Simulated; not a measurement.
# SrTiO3: a test of stability by relaxation

This session takes SrTiO3 and sets out to relax the cell and disturb the structure and relax it again.

Method: DFT PBE+U, scalar-relativistic, plane waves, PAW.

3 further runs of the same task are left out: 3 that didn't finish.

**Experimental background.**

From “Glass-like thermal conductivity in SrTiO3 thermoelectrics induced by A-site vacancies”, 2014, arxiv:1411.0410, for a ceramic of SrTiO3 at 300 K: lattice constant a 3.9052 ± 0.0001 Å.

The runs below are set against these values where they give the same quantity.

### 1 The structure to begin with

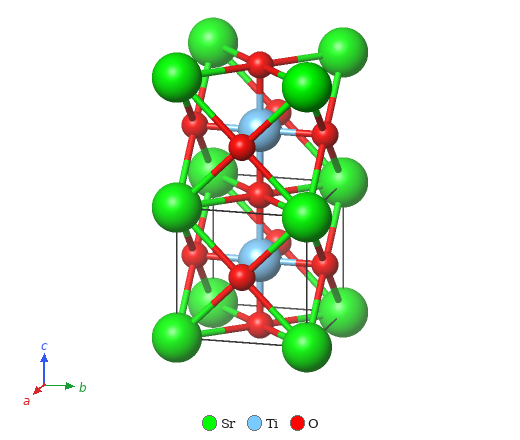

The starting structure, seen slightly off an axis (strontium green, titanium blue, oxygen red). 1×1×2 cells are drawn. Atoms on the faces are drawn again on the opposite ones.

As a file:

```cif
data_structure
_symmetry_space_group_name_H-M 'P 1'
_symmetry_Int_Tables_number 1
_cell_length_a 3.9050
_cell_length_b 3.9050
_cell_length_c 3.9050
_cell_angle_alpha 90.000
_cell_angle_beta 90.000
_cell_angle_gamma 90.000
_cell_volume 59.55
loop_
_atom_site_label
_atom_site_type_symbol
_atom_site_fract_x
_atom_site_fract_y
_atom_site_fract_z
_atom_site_occupancy
Sr1 Sr 0.00000 0.00000 0.00000 1
Ti1 Ti 0.50000 0.50000 0.50000 1
O1 O 0.00000 0.50000 0.50000 1
O2 O 0.50000 0.00000 0.50000 1
O3 O 0.50000 0.50000 0.00000 1
```

Source of the structure: the Crystallography Open Database.

### 2 Quick check of gap, pressure and forces

The input, input.yaml:

```yaml
crystal:
  lattice:
    - [3.905, 0.0, 0.0]
    - [0.0, 3.905, 0.0]
    - [0.0, 0.0, 3.905]
  atoms:
    - { symbol: Sr, position: [0.0, 0.0, 0.0] }
    - { symbol: Ti, position: [0.5, 0.5, 0.5], spin: 1.0 }
    - { symbol: O, position: [0.0, 0.5, 0.5] }
    - { symbol: O, position: [0.5, 0.0, 0.5] }
    - { symbol: O, position: [0.5, 0.5, 0.0] }
basis:
  ecutwfc: 420
kpoints:
  mp_grid: { grid: [6, 6, 6] }
hamiltonian:
  xc: pbe
  hubbard: { sites: [{ species: Ti, l: d, u_eff: 4.0 }] }
scf:
  occupations: { method: gaussian, width: 0.1 }
  lower_state_search: "off"
output:
  forces: true
  stress: true
  eigenvalues: true
  populations: true
magnetization:
  spin_polarized: true
```

Run with:

```console
$ dft run input.yaml --threads 1 --pin off --max-ram 2560MiB --backend cpu --events-out ev --progress --plain --runs-dir out
```

The log of the run, shortened:

```text
Warning: RAYON_NUM_THREADS=1 ignored (pool sized by the plan → 1); use --threads N
Sr: projections on atomic orbitals take those of the free atom [Ar 3d10] 4s2 4p6 5s2, of charge +0.00 (hamiltonian.pseudopotentials.projection_atoms); the dataset's partial waves leave at most 2.8e-6 of an orbital's norm unspanned inside its sphere
Ti: projections on atomic orbitals take those of the free atom [Ne] 3s2 3p6 3d2 4s2, of charge +0.00 (hamiltonian.pseudopotentials.projection_atoms); the dataset's partial waves leave at most 4.1e-7 of an orbital's norm unspanned inside its sphere
O: projections on atomic orbitals take those of the free atom [He] 2s2 2p4, of charge +0.00 (hamiltonian.pseudopotentials.projection_atoms); the dataset's partial waves leave at most 1.9e-8 of an orbital's norm unspanned inside its sphere
[...]
Pseudopotentials: kind: paw
[...]
WARN: the starting moments were not kept: the SCF closed with an absolute magnetisation of 1.0e-6 μB, where they sum to 1 μB in size (1 site). That is at most 0.1 of that sum. Measured as dr2_m measures the in/out step, that magnetisation stands 3.0e-13 eV from none, at or under the [...]
Fermi energy:    11.355802 eV
[...]
--- Forces (eV/Å), atoms counted from 1 ---
  atom   1  Sr    -0.00000000    -0.00000000    -0.00000000
  atom   2  Ti     0.00000000    -0.00000000    -0.00000000
  atom   3  O      0.00000000    -0.00000000    -0.00000000
  atom   4  O      0.00000000    -0.00000000     0.00000000
  atom   5  O      0.00000000    -0.00000000    -0.00000000
[...]
--- Stress (GPa, compression-positive) ---
        5.823613      -0.000000      -0.000000
        0.000000       5.823613       0.000000
        0.000000      -0.000000       5.823613
  P = ⅓ Tr σ = 5.8236 GPa (58.236 kbar)
--- Band table (eV; the first three rows and the last of 40) ---
[... band rows left out ...]
[...]
Occupation matrices written to <dir>
--- Löwdin populations: 5 sites ---
  site symbol       q [e]    m [muB]
     0     Sr      8.2722     0.0000
     1     Ti     10.6438    -0.0000
     2      O      6.9174    -0.0000
     3      O      6.9174    -0.0000
     4      O      6.9174    -0.0000
  spilling = 0.008296 (of n_electrons = 40.000000)
```

It took 6.8 s on 1 thread of Intel Xeon Platinum 8488C (Sapphire Rapids), shared host; peak memory 0.43 GiB.

By site:

| atom | Löwdin electrons |
| --- | --- |
| Sr1 | 8.27 |
| Ti2 | 10.64 |
| O3 | 6.92 |
| O4 | 6.92 |
| O5 | 6.92 |

The Löwdin counts miss 0.33 of the 40 electrons, which the atomic orbitals do not span, so they are no charges.

Read-out: pressure 5.8 GPa, largest force 0.00 eV/Å, gap on this mesh 2.37 eV. The gap decides the next run's mesh: 8×8×8 points and a smearing of 0.02 eV.

[end of part 1 of 4]
